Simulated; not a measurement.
**CH3FS2: single points with varied inputs**

Aim: run CH3FS2 under a spread of inputs, and see what each costs and gives.

The runs use an electronic-structure code, Gaussian basis; the settings change from run to run.

## 1. The relaxed structure

The structure was relaxed beforehand with PBE0-D4 in a triple-zeta def2 set.

SMILES `FC(S)S`, 7 atoms, charge 0, spin multiplicity 1.

Atoms are counted from 1 here; the program's logs count them from 0.

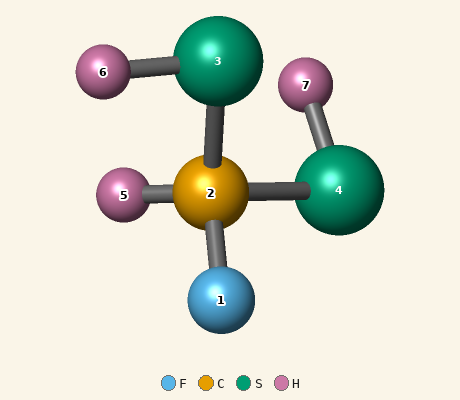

The geometry (fluorine blue, carbon amber, sulfur teal, hydrogen pink); atoms are numbered from 1 in the order of the file.

## 2. B2GP-PLYP/6-31G

Options: multiplicity 3, a point charge of 2.00 e beside it, high accuracy.

in.yaml

```yaml
crystal:
  periodic: [false, false, false]
  atoms:
    - {symbol: F, position_ang: [-0.720662, -1.494257, 0.468718]}
    - {symbol: C, position_ang: [-0.297347, -0.256636, 0.062705]}
    - {symbol: S, position_ang: [1.324930, 0.147133, 0.713792]}
    - {symbol: S, position_ang: [-0.229547, -0.328384, -1.750213]}
    - {symbol: H, position_ang: [-1.037158, 0.470200, 0.398456]}
    - {symbol: H, position_ang: [0.908002, 0.433478, 1.961495]}
    - {symbol: H, position_ang: [0.112983, 0.960565, -1.900752]}
basis:
  gaussian: {orbitals: 6-31G, point_charges: [{charge: 2.00, position_ang: [6.265, 0.908, -0.076]}]}
magnetization: {spin_polarized: true, initial_magnetization: 2}
hamiltonian: {xc: {name: B2GP-PLYP}}
accuracy: high
output: {forces: true}
```

Command:

```
$ dft run in.yaml --threads 2 --pin off --events-out ev --progress --plain --max-ram 4352MiB
```

Standard output (excerpt; [...] marks lines left out):

```text
Functional definition: B2GP-PLYP
  name "B2GP-PLYP"
  cite "Karton, Tarnopolsky, Lamère, Schatz & Martin, J. Phys. Chem. A 112, 12868 (2008) doi:10.1021/jp801805p"
  cite "Becke, Phys. Rev. A 38, 3098 (1988) doi:10.1103/PhysRevA.38.3098"
  cite "Lee, Yang & Parr, Phys. Rev. B 37, 785 (1988) doi:10.1103/PhysRevB.37.785"
[...]
1210 factors; integrals over basis functions are off by at most 3.3e-9 eV
[...]
mean field -25442.29301048 eV, -934.9870227297 hartree, gradient 5.7e-8 eV, S^2 2.008515; 1 other end points of the search recorded, 0 dependent functions left out
12 core orbitals not correlated: weight in the atoms' cores, before any rotation towards them, 1.000 or more for the frozen orbitals, at most 0.000 for the correlated occupied ones
reference -25442.29302678 eV, -934.9870233286 hartree; 14, 12 occupied and 24, 26 virtual orbitals, 1210 factors
second order -10.01483400 eV of doubles, -0.00000000 eV of singles
[...]
Total energy: -25445.89836702 eV, -935.1195171387 hartree
Atom 0 at    -0.720662    -1.494257     0.468718 Å, force    -0.308411    -1.659661     0.354797 eV/Å
Atom 1 at    -0.297347    -0.256636     0.062705 Å, force    -1.895941     1.748805     3.082046 eV/Å
Atom 2 at     1.324930     0.147133     0.713792 Å, force     3.085328     0.728295     1.007377 eV/Å
Atom 3 at    -0.229547    -0.328384    -1.750213 Å, force    -1.170001    -4.092912    -5.999592 eV/Å
Atom 4 at    -1.037158     0.470200     0.398456 Å, force    -0.218371     0.340038     0.153246 eV/Å
Atom 5 at     0.908002     0.433478     1.961495 Å, force    -0.075140     0.128924     0.522483 eV/Å
Atom 6 at     0.112983     0.960565    -1.900752 Å, force     0.793051     2.878200     0.829874 eV/Å
Dipole moment:    -0.609112     0.442716    -0.115044 e Å
```

It took 18 s on 2 threads of Arm Neoverse V1, shared host; peak memory 0.26 GiB.

Largest force 7.356 eV/Å, dipole 3.66 D, ⟨S²⟩ 2.009.

## 3. B3LYP5/def2-mTZVPP

This run has finite nuclei, the search for lower states set to off.

in.yaml, as its differences from that of step 2:

```diff
@@ -11,6 +11,4 @@
 basis:
-  gaussian: {orbitals: 6-31G, point_charges: [{charge: 2.00, position_ang: [6.265, 0.908, -0.076]}]}
-magnetization: {spin_polarized: true, initial_magnetization: 2}
-hamiltonian: {xc: {name: B2GP-PLYP}}
-accuracy: high
-output: {forces: true}
+  gaussian: {orbitals: def2-mTZVPP, nuclear_model: gaussian}
+hamiltonian: {xc: {name: B3LYP5}}
+scf: {lower_state_search: off}
```

Launched as before.

Standard output (excerpt; [...] marks lines left out):

```text
Functional definition: B3LYP5
  name "B3LYP5"
  cite "Stephens, Devlin, Chabalowski & Frisch, J. Phys. Chem. 98, 11623 (1994) doi:10.1021/j100096a001"
  cite "Becke, Phys. Rev. A 38, 3098 (1988) doi:10.1103/PhysRevA.38.3098"
  cite "Lee, Yang & Parr, Phys. Rev. B 37, 785 (1988) doi:10.1103/PhysRevB.37.785"
  cite "Vosko, Wilk & Nusair, Can. J. Phys. 58, 1200 (1980) doi:10.1139/p80-159"
[...]
1012 factors; their error is unknown
[...]
mean field -25470.72330617 eV, -936.0318168253 hartree, gradient 4.4e-6 eV, S^2 0.000000; 0 other end points of the search recorded, 0 dependent functions left out
reference -25470.72351351 eV, -936.0318244450 hartree; 25, 25 occupied and 87, 87 virtual orbitals, 1012 factors
Total energy: -25470.72351351 eV, -936.0318244450 hartree
Checks for a lower state left out: stability, starts, cluster_reference, orbital_swaps, neighbouring_geometries, increment
```

Wall time 1.2 s (2 threads of Arm Neoverse V1, shared host).

## 4. wB97X/def2-mTZVPP

Options: charge -1, multiplicity 2, finite nuclei, high accuracy.

in.yaml, as its differences from that of step 3:

```diff
@@ -12,3 +12,5 @@
   gaussian: {orbitals: def2-mTZVPP, nuclear_model: gaussian}
-hamiltonian: {xc: {name: B3LYP5}}
-scf: {lower_state_search: off}
+total_charge: -1
+magnetization: {spin_polarized: true, initial_magnetization: 1}
+hamiltonian: {xc: {name: wB97X}}
+accuracy: high
```

The command is unchanged.

Standard output (excerpt; [...] marks lines left out):

```text
Functional definition: wB97X
  name "wB97X"
  cite "Chai & Head-Gordon, J. Chem. Phys. 128, 084106 (2008) doi:10.1063/1.2834918"
  cite "Becke, J. Chem. Phys. 107, 8554 (1997) doi:10.1063/1.475007"
[...]
  # The coefficients of nought are those of the uniform gas.
[...]
      + exact_x_lr(omega)
[...]
      + integral(e_c_pw_opposite_spin*poly(b97_u_opposite, 1, cos1, cos2, cos3, cos4))
2272 factors; integrals over basis functions are off by at most 3.7e-9 eV
395 factors; integrals over basis functions are off by at most 1.3e-9 eV
[...]
mean field -25471.78967560 eV, -936.0710051792 hartree, gradient 7.4e-8 eV, S^2 0.755679; 2 other end points of the search recorded, 0 dependent functions left out
reference -25471.78967375 eV, -936.0710051111 hartree; 26, 25 occupied and 86, 87 virtual orbitals, 2272 factors
Total energy: -25471.78967375 eV, -936.0710051111 hartree
```

Wall time 72 s (2 threads of Arm Neoverse V1, shared host); peak memory 1 GiB.

⟨S²⟩ 0.756.

## 5. B3LYP5/x2c-TZVPPall

This run has charge +1, multiplicity 2.

in.yaml, as its differences from that of step 4:

```diff
@@ -11,6 +11,5 @@
 basis:
-  gaussian: {orbitals: def2-mTZVPP, nuclear_model: gaussian}
-total_charge: -1
+  gaussian: {orbitals: x2c-TZVPPall}
+total_charge: 1
 magnetization: {spin_polarized: true, initial_magnetization: 1}
-hamiltonian: {xc: {name: wB97X}}
-accuracy: high
+hamiltonian: {xc: {name: B3LYP5}}
```

Launched as before.

Standard output (excerpt; [...] marks lines left out):

```text
Functional definition: B3LYP5
  name "B3LYP5"
  cite "Stephens, Devlin, Chabalowski & Frisch, J. Phys. Chem. 98, 11623 (1994) doi:10.1021/j100096a001"
  cite "Becke, Phys. Rev. A 38, 3098 (1988) doi:10.1103/PhysRevA.38.3098"
  cite "Lee, Yang & Parr, Phys. Rev. B 37, 785 (1988) doi:10.1103/PhysRevB.37.785"
  cite "Vosko, Wilk & Nusair, Can. J. Phys. 58, 1200 (1980) doi:10.1139/p80-159"
[...]
1121 factors; their error is unknown
[...]
mean field -25524.02834531 eV, -937.9907408823 hartree, gradient 1.0e-5 eV, S^2 0.755320; 2 other end points of the search recorded, 0 dependent functions left out
reference -25524.02856678 eV, -937.9907490212 hartree; 25, 24 occupied and 163, 164 virtual orbitals, 1121 factors
Total energy: -25524.02856678 eV, -937.9907490212 hartree
Relativity: scalar
```

It took 8.5 s on 2 threads of Arm Neoverse V1, shared host; peak memory 0.53 GiB.

⟨S²⟩ 0.755.

## 6. revPBE/ANO-RCC-VTZP

Set apart from the defaults: density fitting with cc-pVTZ-jkfit, D4 dispersion.

in.yaml, as its differences from that of step 5:

```diff
@@ -11,5 +11,4 @@
 basis:
-  gaussian: {orbitals: x2c-TZVPPall}
-total_charge: 1
-magnetization: {spin_polarized: true, initial_magnetization: 1}
-hamiltonian: {xc: {name: B3LYP5}}
+  gaussian: {orbitals: ANO-RCC-VTZP, fitting: {mean_field: cc-pVTZ-jkfit}}
+hamiltonian: {xc: {name: revPBE}, dispersion: d4}
+output: {forces: true}
```

Launched as before.

Standard output (excerpt; [...] marks lines left out):

```text
Functional definition: revPBE
  name "revPBE"
  cite "Zhang & Yang, Phys. Rev. Lett. 80, 890 (1998) doi:10.1103/PhysRevLett.80.890"
  cite "Perdew, Burke & Ernzerhof, Phys. Rev. Lett. 77, 3865 (1996) doi:10.1103/PhysRevLett.77.3865"
[...]
490 factors; integrals over basis functions are off by at most 4.4e-1 eV
[...]
mean field -25533.20519342 eV, -938.3279838302 hartree, gradient 4.3e-5 eV, S^2 0.000000; 0 other end points of the search recorded, 0 dependent functions left out
[...]
reference -25533.20526988 eV, -938.3279866399 hartree; 25, 25 occupied and 145, 145 virtual orbitals, 490 factors
Total energy: -25533.70712353 eV, -938.3464294213 hartree
Relativity: scalar
Atom 0 at    -0.720662    -1.494257     0.468718 Å, force    -0.323012    -0.874589     0.291685 eV/Å
Atom 1 at    -0.297347    -0.256636     0.062705 Å, force    -0.049068     0.543939    -0.002179 eV/Å
Atom 2 at     1.324930     0.147133     0.713792 Å, force     0.609209     0.080992    -0.099779 eV/Å
Atom 3 at    -0.229547    -0.328384    -1.750213 Å, force    -0.044786    -0.279119    -0.524531 eV/Å
Atom 4 at    -1.037158     0.470200     0.398456 Å, force    -0.156691     0.180774     0.079903 eV/Å
Atom 5 at     0.908002     0.433478     1.961495 Å, force    -0.106811     0.070721     0.285504 eV/Å
Atom 6 at     0.112983     0.960565    -1.900752 Å, force     0.071159     0.277281    -0.030603 eV/Å
Dipole moment:    -0.082616     0.410119     0.124818 e Å
```

It took 4.5 s on 2 threads of Arm Neoverse V1, shared host.

Largest force 0.977 eV/Å, dipole 2.10 D.

## 7. B2GP-PLYP/6-31++G**

Options: multiplicity 3, the search for lower states set to off.

in.yaml, as its differences from that of step 6:

```diff
@@ -11,4 +11,6 @@
 basis:
-  gaussian: {orbitals: ANO-RCC-VTZP, fitting: {mean_field: cc-pVTZ-jkfit}}
-hamiltonian: {xc: {name: revPBE}, dispersion: d4}
+  gaussian: {orbitals: "6-31++G**"}
+magnetization: {spin_polarized: true, initial_magnetization: 2}
+hamiltonian: {xc: {name: B2GP-PLYP}}
+scf: {lower_state_search: off}
 output: {forces: true}
```

Same command.

Standard output (excerpt; [...] marks lines left out):

```text
Functional definition: B2GP-PLYP
  name "B2GP-PLYP"
  cite "Karton, Tarnopolsky, Lamère, Schatz & Martin, J. Phys. Chem. A 112, 12868 (2008) doi:10.1021/jp801805p"
  cite "Becke, Phys. Rev. A 38, 3098 (1988) doi:10.1103/PhysRevA.38.3098"
  cite "Lee, Yang & Parr, Phys. Rev. B 37, 785 (1988) doi:10.1103/PhysRevB.37.785"
[...]
882 factors; integrals over basis functions are off by at most 1.2e-3 eV
[...]
mean field -25446.19554890 eV, -935.1304383713 hartree, gradient 4.4e-6 eV, S^2 2.010672; 0 other end points of the search recorded, 0 dependent functions left out
12 core orbitals not correlated: weight in the atoms' cores, before any rotation towards them, 1.000 or more for the frozen orbitals, at most 0.000 for the correlated occupied ones
reference -25446.19568588 eV, -935.1304434050 hartree; 14, 12 occupied and 76, 78 virtual orbitals, 882 factors
second order -17.89568487 eV of doubles, -0.00000000 eV of singles
[...]
Total energy: -25452.63813243 eV, -935.3671989490 hartree
Atom 0 at    -0.720662    -1.494257     0.468718 Å, force    -0.164416    -0.357207    -0.091658 eV/Å
Atom 1 at    -0.297347    -0.256636     0.062705 Å, force     0.083092     0.941695     2.141780 eV/Å
Atom 2 at     1.324930     0.147133     0.713792 Å, force     0.583261     0.209662     0.578667 eV/Å
Atom 3 at    -0.229547    -0.328384    -1.750213 Å, force    -0.797096    -3.205335    -3.293417 eV/Å
Atom 4 at    -1.037158     0.470200     0.398456 Å, force    -0.237349     0.252339     0.009425 eV/Å
Atom 5 at     0.908002     0.433478     1.961495 Å, force     0.039030    -0.027567    -0.292542 eV/Å
Atom 6 at     0.112983     0.960565    -1.900752 Å, force     0.493477     2.186413     0.947745 eV/Å
Dipole moment:    -0.092978     0.329794     0.048907 e Å
Checks for a lower state left out: starts, cluster_reference, orbital_swaps, neighbouring_geometries, increment
```

It took 15 s on 2 threads of Arm Neoverse V1, shared host; peak memory 0.33 GiB.

Largest force 4.664 eV/Å, dipole 1.66 D, ⟨S²⟩ 2.011.

## 8. SVWN5/6-31G*

Set apart from the defaults: unrestricted orbitals, finite nuclei.

in.yaml, as its differences from that of step 7:

```diff
@@ -11,6 +11,4 @@
 basis:
-  gaussian: {orbitals: "6-31++G**"}
-magnetization: {spin_polarized: true, initial_magnetization: 2}
-hamiltonian: {xc: {name: B2GP-PLYP}}
-scf: {lower_state_search: off}
-output: {forces: true}
+  gaussian: {orbitals: "6-31G*", nuclear_model: gaussian}
+magnetization: {spin_polarized: true, initial_magnetization: 0}
+hamiltonian: {xc: {name: SVWN5}}
```

The command is unchanged.

Standard output:

```text
Functional definition: SVWN5
  name "SVWN5"
  cite "Dirac, Proc. Camb. Phil. Soc. 26, 376 (1930) doi:10.1017/S0305004100016108"
  cite "Slater, Phys. Rev. 81, 385 (1951) doi:10.1103/PhysRev.81.385"
  cite "Vosko, Wilk & Nusair, Can. J. Phys. 58, 1200 (1980) doi:10.1139/p80-159"
  exchange = slater_x
  correlation = vwn5_c
851 factors; their error is unknown
mean field evaluation 1: about -25368.5771 eV, gradient 1.8e1 eV
mean field evaluation 2: about -25367.1785 eV, gradient 2.6e1 eV
mean field evaluation 4: about -25370.1567 eV, gradient 1.2e0 eV
mean field evaluation 8: about -25370.1629 eV, gradient 4.1e-2 eV
mean field evaluation 16: about -25370.1066 eV, gradient 5.4e-5 eV
mean field -25370.10656472 eV, -932.3342197776 hartree, gradient 6.1e-6 eV, S^2 0.000000; 0 other end points of the search recorded, 0 dependent functions left out
reference -25370.10658978 eV, -932.3342206987 hartree; 25, 25 occupied and 49, 49 virtual orbitals, 851 factors
Total energy: -25370.10658978 eV, -932.3342206987 hartree
```

Wall time 0.9 s (2 threads of Arm Neoverse V1, shared host).

⟨S²⟩ 0.000.

## 9. wB97X/aug-pcseg-2

in.yaml, as its differences from that of step 8:

```diff
@@ -11,4 +11,4 @@
 basis:
-  gaussian: {orbitals: "6-31G*", nuclear_model: gaussian}
-magnetization: {spin_polarized: true, initial_magnetization: 0}
-hamiltonian: {xc: {name: SVWN5}}
+  gaussian: {orbitals: aug-pcseg-2}
+hamiltonian: {xc: {name: wB97X}}
+output: {forces: true}
```

The command is unchanged.

Standard output (excerpt; [...] marks lines left out):

```text
Functional definition: wB97X
  name "wB97X"
  cite "Chai & Head-Gordon, J. Chem. Phys. 128, 084106 (2008) doi:10.1063/1.2834918"
  cite "Becke, J. Chem. Phys. 107, 8554 (1997) doi:10.1063/1.475007"
[...]
  # The coefficients of nought are those of the uniform gas.
[...]
      + exact_x_lr(omega)
[...]
      + integral(e_c_pw_opposite_spin*poly(b97_u_opposite, 1, cos1, cos2, cos3, cos4))
1238 factors; their error is unknown
445 factors; integrals over basis functions are off by at most 3.5e-5 eV
[...]
mean field -25474.83117950 eV, -936.1827783860 hartree, gradient 6.8e-5 eV, S^2 0.000000; 0 other end points of the search recorded, 0 dependent functions left out
[...]
reference -25474.83112158 eV, -936.1827762573 hartree; 25, 25 occupied and 236, 236 virtual orbitals, 1238 factors
Total energy: -25474.83112158 eV, -936.1827762573 hartree
Atom 0 at    -0.720662    -1.494257     0.468718 Å, force    -0.036237    -0.156129     0.077666 eV/Å
Atom 1 at    -0.297347    -0.256636     0.062705 Å, force     0.019423     0.232688    -0.106319 eV/Å
Atom 2 at     1.324930     0.147133     0.713792 Å, force    -0.066788     0.017804     0.198741 eV/Å
Atom 3 at    -0.229547    -0.328384    -1.750213 Å, force    -0.007299     0.132147     0.003861 eV/Å
Atom 4 at    -1.037158     0.470200     0.398456 Å, force     0.068241    -0.071762    -0.029847 eV/Å
Atom 5 at     0.908002     0.433478     1.961495 Å, force     0.054137    -0.033286    -0.138625 eV/Å
Atom 6 at     0.112983     0.960565    -1.900752 Å, force    -0.031477    -0.121462    -0.005478 eV/Å
Dipole moment:    -0.078497     0.452012     0.147422 e Å
```

Wall time 21 s (2 threads of Arm Neoverse V1, shared host); peak memory 0.96 GiB.

Largest force 0.257 eV/Å, dipole 2.31 D.

## 10. B3LYP/6-31G*

Set apart from the defaults: high accuracy.

in.yaml, as its differences from that of step 9:

```diff
@@ -11,4 +11,4 @@
 basis:
-  gaussian: {orbitals: aug-pcseg-2}
-hamiltonian: {xc: {name: wB97X}}
-output: {forces: true}
+  gaussian: {orbitals: "6-31G*"}
+hamiltonian: {xc: {name: B3LYP}}
+accuracy: high
```

Launched as before.

Standard output (excerpt; [...] marks lines left out):

```text
Functional definition: B3LYP
  name "B3LYP"
  cite "Stephens, Devlin, Chabalowski & Frisch, J. Phys. Chem. 98, 11623 (1994) doi:10.1021/j100096a001"
  cite "Becke, Phys. Rev. A 38, 3098 (1988) doi:10.1103/PhysRevA.38.3098"
  cite "Lee, Yang & Parr, Phys. Rev. B 37, 785 (1988) doi:10.1103/PhysRevB.37.785"
  cite "Vosko, Wilk & Nusair, Can. J. Phys. 58, 1200 (1980) doi:10.1139/p80-159"
[...]
1593 factors; integrals over basis functions are off by at most 3.8e-9 eV
[...]
mean field -25472.58882307 eV, -936.1003733070 hartree, gradient 5.4e-8 eV, S^2 0.000000; 0 other end points of the search recorded, 0 dependent functions left out
reference -25472.58885693 eV, -936.1003745514 hartree; 25, 25 occupied and 49, 49 virtual orbitals, 1593 factors
Total energy: -25472.58885693 eV, -936.1003745514 hartree
```

Wall time 3.6 s (2 threads of Arm Neoverse V1, shared host).

## 11. All runs side by side

| level | charge | multiplicity | geometry | functions | energy (eV) | time |
| --- | --- | --- | --- | --- | --- | --- |
| B2GP-PLYP/6-31G | 0 | 3 | relaxed, point charge | 50 | -25445.898 | 18 s |
| B3LYP5/def2-mTZVPP | 0 | 1 | relaxed | 112 | -25470.724 | 1.2 s |
| wB97X/def2-mTZVPP | -1 | 2 | relaxed | 112 | -25471.790 | 72 s |
| B3LYP5/x2c-TZVPPall | 1 | 2 | relaxed | 188 | -25524.029 | 8.5 s |
| revPBE/ANO-RCC-VTZP | 0 | 1 | relaxed | 170 | -25533.707 | 4.5 s |
| B2GP-PLYP/6-31++G** | 0 | 3 | relaxed | 102 | -25452.638 | 15 s |
| SVWN5/6-31G* | 0 | 1 | relaxed | 74 | -25370.107 | 0.9 s |
| wB97X/aug-pcseg-2 | 0 | 1 | relaxed | 261 | -25474.831 | 21 s |
| B3LYP/6-31G* | 0 | 1 | relaxed | 74 | -25472.589 | 3.6 s |

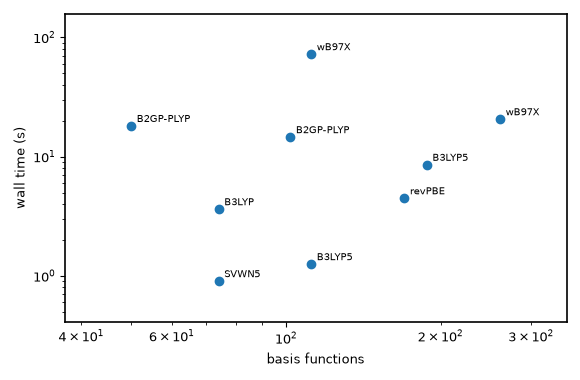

Wall time against the number of basis functions (shared host).

## 12. Summary of results

| quantity | value |
| --- | --- |
| runs | 9 |
| quickest | SVWN5/6-31G*, 0.9 s |
| slowest | wB97X/def2-mTZVPP, 72 s |
| spread of total energies, same state and geometry | 163.6 eV |
| dipole, same state and geometry | 2.10 to 2.31 D |

What this shows: wB97X/def2-mTZVPP took 80 times as long as SVWN5/6-31G*. The jobs differ in tasks and options as well as level. The totals spread over 164 eV; they can't be compared across methods or bases. Some of these runs are scalar-relativistic and others not, which shifts the totals of all-electron atoms past neon by eV; core potentials, where a basis has them, take the core out of the total altogether. At the PBE0-D4/def2-TZVP geometry and in the same state, runs without warnings or point charges leave forces up to 0.98 eV/Å (revPBE/ANO-RCC-VTZP).
